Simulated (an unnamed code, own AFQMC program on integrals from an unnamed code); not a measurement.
# BH2O (doublet): AFQMC on the coupled-cluster ladder at scale of all distances = 1.994, cc-pVDZ

Aim: compute BH2O (doublet) with auxiliary-field quantum Monte Carlo on the same integrals as coupled cluster, and set the energies side by side.

Method: cc-pVDZ, frozen cores; program: unnamed code, Gaussian basis, and an in-house AFQMC program on its integrals; all values are calculated.

Plan: PBE (unrestricted); r2SCAN (unrestricted); PBE0 (unrestricted); B3LYP (unrestricted); wB97M-V (unrestricted); B2PLYP (unrestricted); CCSD(T) on UHF; CCSDT(Q) on UHF; Phaseless AFQMC, CISD trial on UHF; Phaseless AFQMC, single-determinant trial on UHF.

## Step 1: What is computed

The geometry derives from a PBE0/def2-TZVP stationary point (not a proven minimum). All distances are scaled together.

4 atoms, charge 0, spin multiplicity 2.

Atoms are counted from 1 here; the program's logs count them from 0.

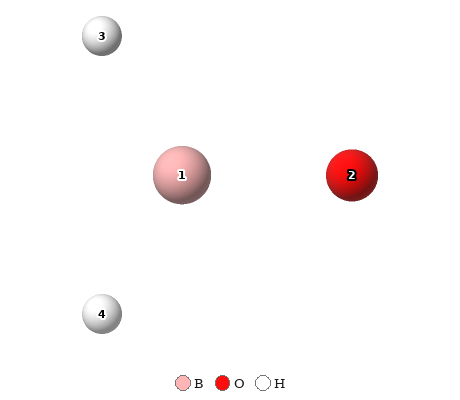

The geometry (boron pink, oxygen red, hydrogen white); atoms are numbered from 1 in the order of the file.

As a file:

```xyz
4

B     0.0000    0.0000    1.3338
O     0.0000    0.0000   -1.2209
H     0.0000    2.0942    2.5365
H     0.0000   -2.0942    2.5365
```

## Step 2: PBE (unrestricted)

The input, in.yaml:

```yaml
crystal:
  periodic: [false, false, false]
  atoms:
    - {symbol: B, position_ang: [0.000000, 0.000000, 1.333804]}
    - {symbol: O, position_ang: [0.000000, 0.000000, -1.220859]}
    - {symbol: H, position_ang: [0.000000, 2.094240, 2.536493]}
    - {symbol: H, position_ang: [0.000000, -2.094240, 2.536493]}
basis:
  gaussian: {orbitals: cc-pVDZ}
magnetization: {spin_polarized: true, initial_magnetization: 1}
hamiltonian: {xc: {name: PBE}}
output: {orbitals: {seedname: orbitals}}
```

Launch:

```
$ dft run in.yaml --threads 1 --pin off --events-out ev --progress --plain --max-ram 1382MiB
```

The log of the run:

```text
Functional definition: PBE
  name "PBE"
  cite "Perdew, Burke & Ernzerhof, Phys. Rev. Lett. 77, 3865 (1996) doi:10.1103/PhysRevLett.77.3865"
  parent pbe
  parameter kappa = 0.804
  parameter beta = 0.06672455060314922
  exchange = pbe_x(kappa = kappa, mu = beta*pi^2/3)
  correlation = pbe_c(beta = beta)
405 factors; their error is unknown
mean field evaluation 1: about -2708.8816 eV, gradient 6.3e1 eV
mean field evaluation 2: about -2304.0110 eV, gradient 9.2e1 eV
mean field evaluation 4: about -2680.6269 eV, gradient 8.7e1 eV
mean field evaluation 8: about -2738.6306 eV, gradient 2.1e0 eV
mean field evaluation 16: about -2739.2704 eV, gradient 5.2e-1 eV
mean field evaluation 32: about -2735.3255 eV, gradient 2.4e1 eV
mean field evaluation 64: about -2708.8816 eV, gradient 6.3e1 eV
mean field evaluation 96: about -2739.0809 eV, gradient 8.5e-2 eV
mean field evaluation 128: about -2739.0560 eV, gradient 3.9e-1 eV
mean field evaluation 160: about -2739.0355 eV, gradient 1.8e0 eV
mean field evaluation 192: about -2737.8036 eV, gradient 6.7e-1 eV
mean field evaluation 224: about -2739.3088 eV, gradient 1.2e0 eV
mean field evaluation 256: about -2739.0872 eV, gradient 3.7e0 eV
mean field evaluation 288: about -2738.2945 eV, gradient 3.2e0 eV
mean field evaluation 320: about -2739.2990 eV, gradient 4.9e-1 eV
mean field -2739.31705335 eV, -100.6680449348 hartree, gradient 4.3e-6 eV, S^2 1.800422; 24 other end points of the search recorded, 0 dependent functions left out
reference -2739.31708650 eV, -100.6680461530 hartree; 8, 7 occupied and 30, 31 virtual orbitals, 405 factors
Total energy: -2739.31708650 eV, -100.6680461530 hartree
```

Run time: 7 s. Hardware: 1 thread of Intel Xeon 6975P-C (Granite Rapids), shared host.

From the report: ⟨S²⟩ of the determinant 1.800 (pure doublet: 0.75). The determinant is far from a pure spin state, so its energy mixes those of several spin states (harmless only where they are near-degenerate, as at dissociation).

## Step 3: r2SCAN (unrestricted)

in.yaml: that of step 2 with these lines changed.

```diff
@@ -10,3 +10,2 @@
 magnetization: {spin_polarized: true, initial_magnetization: 1}
-hamiltonian: {xc: {name: PBE}}
-output: {orbitals: {seedname: orbitals}}
+hamiltonian: {xc: {name: r2SCAN}}
```

Launched as before.

The log of the run (excerpt; [...] marks lines left out):

```text
Functional definition: r2SCAN
  name "r2SCAN"
  cite "Furness, Kaplan, Ning, Perdew & Sun, J. Phys. Chem. Lett. 11, 8208 (2020) doi:10.1021/acs.jpclett.0c02405"
  cite "Furness, Kaplan, Ning, Perdew & Sun, J. Phys. Chem. Lett. 11, 9248 (2020) doi:10.1021/acs.jpclett.0c03077"
  parent r2scan
[...]
405 factors; their error is unknown
[...]
mean field -2741.19657571 eV, -100.7371161077 hartree, gradient 2.3e-6 eV, S^2 1.978252; 14 other end points of the search recorded, 0 dependent functions left out
reference -2741.19658586 eV, -100.7371164807 hartree; 8, 7 occupied and 30, 31 virtual orbitals, 405 factors
Total energy: -2741.19658586 eV, -100.7371164807 hartree
```

It took 12 s on 1 thread of Intel Xeon 6975P-C (Granite Rapids), shared host.

From the report: ⟨S²⟩ of the determinant 1.978 (pure doublet: 0.75). The determinant is far from a pure spin state, so its energy mixes those of several spin states (harmless only where they are near-degenerate, as at dissociation).

## Step 4: PBE0 (unrestricted)

in.yaml: that of step 3 with these lines changed.

```diff
@@ -10,2 +10,3 @@
 magnetization: {spin_polarized: true, initial_magnetization: 1}
-hamiltonian: {xc: {name: r2SCAN}}
+hamiltonian: {xc: {name: PBE0}}
+output: {orbitals: {seedname: orbitals}}
```

Launched as before.

The log of the run (excerpt; [...] marks lines left out):

```text
Functional definition: PBE0
  name "PBE0"
  cite "Adamo & Barone, J. Chem. Phys. 110, 6158 (1999) doi:10.1063/1.478522"
  cite "Perdew, Burke & Ernzerhof, Phys. Rev. Lett. 77, 3865 (1996) doi:10.1103/PhysRevLett.77.3865"
  parent pbe
[...]
344 factors; integrals over basis functions are off by at most 1.4e-3 eV
[...]
mean field -2739.18877200 eV, -100.6633306822 hartree, gradient 1.8e-6 eV, S^2 2.076777; 21 other end points of the search recorded, 0 dependent functions left out
reference -2739.18879781 eV, -100.6633316308 hartree; 8, 7 occupied and 30, 31 virtual orbitals, 344 factors
Total energy: -2739.18879781 eV, -100.6633316308 hartree
```

It took 11 s on 1 thread of Intel Xeon 6975P-C (Granite Rapids), shared host.

From the report: ⟨S²⟩ of the determinant 2.077 (pure doublet: 0.75). The determinant is far from a pure spin state, so its energy mixes those of several spin states (harmless only where they are near-degenerate, as at dissociation).

## Step 5: B3LYP (unrestricted)

in.yaml: that of step 4 with these lines changed.

```diff
@@ -10,3 +10,2 @@
 magnetization: {spin_polarized: true, initial_magnetization: 1}
-hamiltonian: {xc: {name: PBE0}}
-output: {orbitals: {seedname: orbitals}}
+hamiltonian: {xc: {name: B3LYP}}
```

Launched as before.

The log of the run (excerpt; [...] marks lines left out):

```text
Functional definition: B3LYP
  name "B3LYP"
  cite "Stephens, Devlin, Chabalowski & Frisch, J. Phys. Chem. 98, 11623 (1994) doi:10.1021/j100096a001"
  cite "Becke, Phys. Rev. A 38, 3098 (1988) doi:10.1103/PhysRevA.38.3098"
  cite "Lee, Yang & Parr, Phys. Rev. B 37, 785 (1988) doi:10.1103/PhysRevB.37.785"
  cite "Vosko, Wilk & Nusair, Can. J. Phys. 58, 1200 (1980) doi:10.1139/p80-159"
[...]
344 factors; integrals over basis functions are off by at most 1.4e-3 eV
[...]
mean field -2742.75537781 eV, -100.7944010280 hartree, gradient 7.6e-7 eV, S^2 1.957654; 21 other end points of the search recorded, 0 dependent functions left out
reference -2742.75560414 eV, -100.7944093457 hartree; 8, 7 occupied and 30, 31 virtual orbitals, 344 factors
Total energy: -2742.75560414 eV, -100.7944093457 hartree
```

Wall time 9 s (1 thread of Intel Xeon 6975P-C (Granite Rapids), shared host).

From the report: ⟨S²⟩ of the determinant 1.958 (pure doublet: 0.75). The determinant is far from a pure spin state, so its energy mixes those of several spin states (harmless only where they are near-degenerate, as at dissociation).

## Step 6: wB97M-V (unrestricted)

in.yaml: that of step 5 with these lines changed.

```diff
@@ -10,2 +10,3 @@
 magnetization: {spin_polarized: true, initial_magnetization: 1}
-hamiltonian: {xc: {name: B3LYP}}
+hamiltonian: {xc: {name: wB97M-V}}
+output: {orbitals: {seedname: orbitals}}
```

Launched as before.

The log of the run (excerpt; [...] marks lines left out):

```text
Functional definition: wB97M-V
  name "wB97M-V"
  cite "Mardirossian & Head-Gordon, J. Chem. Phys. 144, 214110 (2016) doi:10.1063/1.4952647"
  cite "Becke, J. Chem. Phys. 107, 8554 (1997) doi:10.1063/1.475007"
  cite "Vydrov & Van Voorhis, J. Chem. Phys. 133, 244103 (2010) doi:10.1063/1.3521275"
  # Of w^i u^j: cxij and so on, Table III.
[...]
  gx(w, u) = 1 - cx + cx01*u + cx10*w
  gss(w, u) = css00 + css04*u^4 + css10*w + css20*w^2 + css43*w^4*u^3
  gos(w, u) = cos00 + cos10*w + (cos20 + cos21*u)*w^2 + (cos60 + cos61*u)*w^6
[...]
      + integral(e_c_pw_mod_opposite_spin*gos(b97_w_opposite, b97_u_opposite)) + vv10(b, c)
344 factors; integrals over basis functions are off by at most 1.4e-3 eV
111 factors; integrals over basis functions are off by at most 4.4e-5 eV
[...]
mean field -2740.98289361 eV, -100.7292634351 hartree, gradient 6.3e-6 eV, S^2 2.058164; 17 other end points of the search recorded, 0 dependent functions left out
reference -2740.98292644 eV, -100.7292646417 hartree; 8, 7 occupied and 30, 31 virtual orbitals, 344 factors
Total energy: -2740.98292644 eV, -100.7292646417 hartree
```

It took 26 s on 1 thread of Intel Xeon 6975P-C (Granite Rapids), shared host.

From the report: ⟨S²⟩ of the determinant 2.058 (pure doublet: 0.75). The determinant is far from a pure spin state, so its energy mixes those of several spin states (harmless only where they are near-degenerate, as at dissociation).

## Step 7: B2PLYP (unrestricted)

in.yaml: that of step 6 with these lines changed.

```diff
@@ -10,3 +10,3 @@
 magnetization: {spin_polarized: true, initial_magnetization: 1}
-hamiltonian: {xc: {name: wB97M-V}}
-output: {orbitals: {seedname: orbitals}}
+hamiltonian: {xc: {name: B2PLYP}}
+correlation: {electrons: outside_noble_gas}
```

Same command.

The log of the run (excerpt; [...] marks lines left out):

```text
Functional definition: B2PLYP
  name "B2PLYP"
  cite "Grimme, J. Chem. Phys. 124, 034108 (2006) doi:10.1063/1.2148954"
  cite "Becke, Phys. Rev. A 38, 3098 (1988) doi:10.1103/PhysRevA.38.3098"
  cite "Lee, Yang & Parr, Phys. Rev. B 37, 785 (1988) doi:10.1103/PhysRevB.37.785"
[...]
344 factors; integrals over basis functions are off by at most 1.4e-3 eV
[...]
mean field -2738.24414129 eV, -100.6286161440 hartree, gradient 6.9e-10 eV, S^2 2.321116; 26 other end points of the search recorded, 0 dependent functions left out
2 core orbitals not correlated: weight in the atoms' cores, before any rotation towards them, 1.000 or more for the frozen orbitals, at most 0.000 for the correlated occupied ones
reference -2738.24428913 eV, -100.6286215771 hartree; 6, 5 occupied and 30, 31 virtual orbitals, 344 factors
second order -5.44800918 eV of doubles, -0.00000000 eV of singles
Total energy: -2739.71525161 eV, -100.6826784511 hartree
```

It took 17 s on 1 thread of Intel Xeon 6975P-C (Granite Rapids), shared host.

From the report: ⟨S²⟩ of the determinant 2.321 (pure doublet: 0.75). The determinant is far from a pure spin state, so its energy mixes those of several spin states (harmless only where they are near-degenerate, as at dissociation).

[end of part 1 of 2]
